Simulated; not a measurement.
# EuAl4: which magnetic order is lowest, part 2 of 2

Does EuAl4 prefer parallel or opposed moments?

Plane-wave spin-polarised DFT; first run at PBE with U = 6 eV on Eu f; each input names its own settings.

So far, largest site moment (μB): step 2 (order 1, typed as ferro +) 6.93; step 3 (start 2: antiferro q=(1/2,1/2,1/2) +−) 6.94.

In doubt: couplings from runs with rigid moments are approximate, which bears on exchange couplings and what follows from them.

### 4. Run 3 (antiferro q=(0,0,1/2) +−) (continued)

Level of this step: PBE with U = 6 eV on Eu f; plane-wave spin-polarised DFT, collinear, PAW, self-consistent single point; PAW set soft_1.

Site moment by atom:

| atom | site moment (μB) |
| --- | --- |
| Eu1 | 6.93 |
| Eu2 | -6.93 |
| Al3 | 0.00 |
| Al4 | 0.00 |
| Al5 | 0.00 |
| Al6 | 0.00 |
| Al7 | 0.00 |
| Al8 | 0.00 |
| Al9 | 0.00 |
| Al10 | 0.00 |

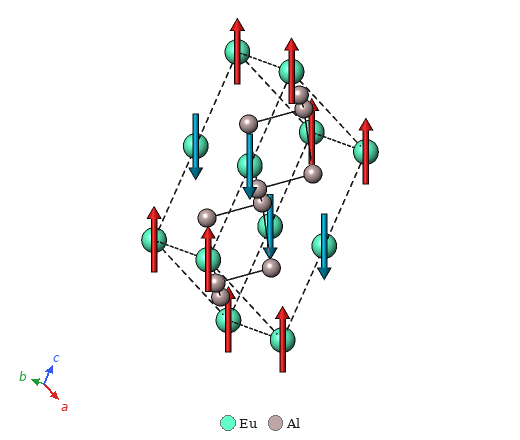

Site moment as arrows, the longest 6.93 μB. Up and down stand for the sign. Arrows give size and sign along the axis of quantisation, drawn up and down the page. The two directions have two colours. Some periodic images of atoms are drawn too.

The run ends antiferromagnetic, with moments up to 6.93 μB, 0.289 meV an atom above the first run in free energy.

### 5. Run 4 (antiferro q=(0,1/2,0) +−)

The density is converged from the given moments; the state reached depends on that start.

This order needs a doubled cell of 10 atoms.

This run holds the same structure in another cell (b 6.381 → 12.762 Å, c 12.762 → 6.381 Å).

input.yaml reads:

```yaml
crystal:
  lattice:
    - [-2.16793605, 2.16793605, 5.59596076]
    - [4.3358721, -4.3358721, 11.19192152]
    - [2.16793605, 2.16793605, -5.59596076]
  atoms:
    - { symbol: Eu, position: [0.0, 0.0, 0.0], spin: 7.0 }
    - { symbol: Eu, position: [0.0, 0.5, 0.0], spin: -7.0 }
    - { symbol: Al, position: [0.75, 0.125, 0.5] }
    - { symbol: Al, position: [0.75, 0.625, 0.5] }
    - { symbol: Al, position: [0.25, 0.375, 0.5] }
    - { symbol: Al, position: [0.25, 0.875, 0.5] }
    - { symbol: Al, position: [0.61421814, 0.30710907, 0.0] }
    - { symbol: Al, position: [0.61421814, 0.80710907, 0.0] }
    - { symbol: Al, position: [0.38578186, 0.19289093, 0.0] }
    - { symbol: Al, position: [0.38578186, 0.69289093, 0.0] }
magnetization:
  spin_polarized: true
kpoints:
  mp_grid: { grid: [10, 5, 10] }
hamiltonian:
  xc: pbe
  hubbard:
    sites: [{ species: Eu, l: f, u_eff: 6.0 }]
    projectors: ortho-atomic
  pseudopotentials: { kind: paw, paw: { folder: soft_1 } }
scf:
  occupations: { method: fermi_dirac, width: 0.05 }
  lower_state_search: "off"
checkpoint:
  write: ground.run
  compress: false
  write_wavefunctions: false
  write_every: 100000
```

The run is started by

```console
$ dft run input.yaml --threads 4 --pin off --max-ram 8192MiB --backend cpu --events-out ev --progress --plain --runs-dir out
```

Numbers of over 12 decimals in the logs are rounded to 6 here.

Output:

```text
[...]
Crystal: 10 atoms, lattice volume = 210.406 Å³
Basis set: ecut = 420 eV, 4115 PW (Γ), FFT grids on a1+a3, a2+2a3, a3
Bands: 46, of which v1, the nominal top of the filled ones, is band 29 counted from 1 (28 counted from 0)
Symmetry: 4 space group operations
[...]
k-points: 141 of 500
[...]
Starting moments: Σ|m| = 14 μB on 2 of 10 sites
[...]
Free energy (F): -21835.933181 eV
[...]
Internal energy: -21835.905809 eV  (E = F + TS)
E sigma→0 (E₀):  -21835.919495 eV
Entropy (-TS):   -0.027372 eV (-2.737 meV/atom)
Fermi energy:    8.461490 eV
[...]
Occupation matrices written to <dir>
[key lines of the parts left out:]
SCF converged after 13 iterations
Magnetization: 0.0000 μB (29.0000 up, 29.0000 down)
```

Elapsed: 35 s, on 4 threads of Arm Neoverse V1, shared host; peak memory 2.3 GiB; 2.3 min of CPU time.

The run ends antiferromagnetic, with moments up to 6.93 μB, 0.719 meV an atom above the first run in free energy.

### 6. The states side by side

Lowest of the starts tried; no proof of the ground state. Ranking, by row:

```
                 typed order        final state  order kept  energy over the lowest (meV an atom)  energy (meV a magnetic atom)  largest moment (μB)  net moment (μB a cell)  atoms
antiferro q=(1/2,1/2,1/2) +-  antiferromagnetic         yes                                     0                             0                6.935                       0     10
                     ferro +      ferromagnetic         yes                                 0.061                         0.307                6.932                   7.053      5
    antiferro q=(0,0,1/2) +-  antiferromagnetic         yes                                  0.35                         1.751                6.933                       0     10
    antiferro q=(0,1/2,0) +-  antiferromagnetic         yes                                 0.781                         3.904                6.929                       0     10
```

### 7. Do the couplings give these energies?

Couplings from a run on the lowest state (rigid moments), for some of the shells:

| pair | distance (Å) | mean J (meV) | range within the shell (meV) |
| --- | --- | --- | --- |
| Eu–Eu | 4.34 | 0.277 | 0 |
| Eu–Eu | 6.13 | 0.231 | 0 |
| Eu–Eu | 6.38 | 0.0772 | 0 |
| Eu–Eu | 8.67 | -0.0160 | 0 |
| Eu–Eu | 8.85 | 0.0151 | 0 |
| Eu–Eu | 9.70 | -0.00631 | 0 |

With E = −Σ J e·e over ordered pairs, summed pair by pair out to 10.77 Å, the orders cost (meV a magnetic atom):

```csv
typed order,self-consistent,from the couplings
"antiferro q=(1/2,1/2,1/2) +-",0.0,0.0
ferro +,0.3,0.2
"antiferro q=(0,0,1/2) +-",1.8,2.2
"antiferro q=(0,1/2,0) +-",3.9,3.0
```

### 8. Outcome

```yaml
lowest_state_found: antiferromagnetic (typed antiferro q=(1/2,1/2,1/2) +−)
largest_site_moment_in_that_state: 6.94 μB
net_moment_a_cell_in_that_state: 0 μB
next_state: ferromagnetic, 0.307 meV a magnetic atom higher
```

**Reading.** Of the runs that finished, the antiferromagnetic state from the start «antiferro q=(1/2,1/2,1/2) +−» lies lowest, with moments up to 6.94 μB, 0.31 meV a magnetic atom below the next, a ferromagnetic state. The two lowest states lie so close that the mesh, the functional or spin–orbit coupling could swap them. The moments on Eu change by no more than 1 % between the orders, so they keep their size. The couplings rank the orders as the self-consistent runs do; the largest miss is 0.901 meV, on an order at 3.90 meV. The smearing matters: by the energies extrapolated to zero width, «ferro +» would come first. These are free energies at a smearing of 0.05 eV.

**Limits.** Only free energies at a smearing of 0.05 eV are compared; with states at the Fermi level the differences shift at zero width. Only the starts of this study were tried, which is no proof of the ground state: further patterns and wavevectors are not in the ranking. Computed site moments are spin alone, and a bulk measurement is set against the net moment of the parallel state; measured ones hold the orbital part as well. The cell is a computed entry of a database, at its computed volume; whether it is the phase that this substance takes at low temperature was not checked, so the results belong to this structure alone. The program's own search for lower states was off in the run that this rests on. The 4f shell is half filled, so it carries no orbital moment to first order.

Calculation against experiment:

```
                                     quantity  measured  PBE with U = 6 eV on Eu f
moment (net of the parallel state, a Eu) (μB)         7              7.05 (+0.8 %)
```

Measured values from arxiv:1804.02076 (2018).

Verdict: The moment is off by +0.8 %. No cell relaxation is part of this session.

[Logs and program files are shortened in this print: banners, set-up blocks, solver, clock and traceback lines can be left out without a mark of their own.]

[Logs are printed without paths, hosts, clocks, repeated set-up lines and the standing remarks that a program may print on its own settings, such as how far it seeks lower states.]

[Hosts, paths, dates, database ids (printed as entryN), source tags and the programs' standing remarks are cut or masked in the printed files.]

[Where a cell is said to come from a database of computed structures, the database is the Materials Project.]
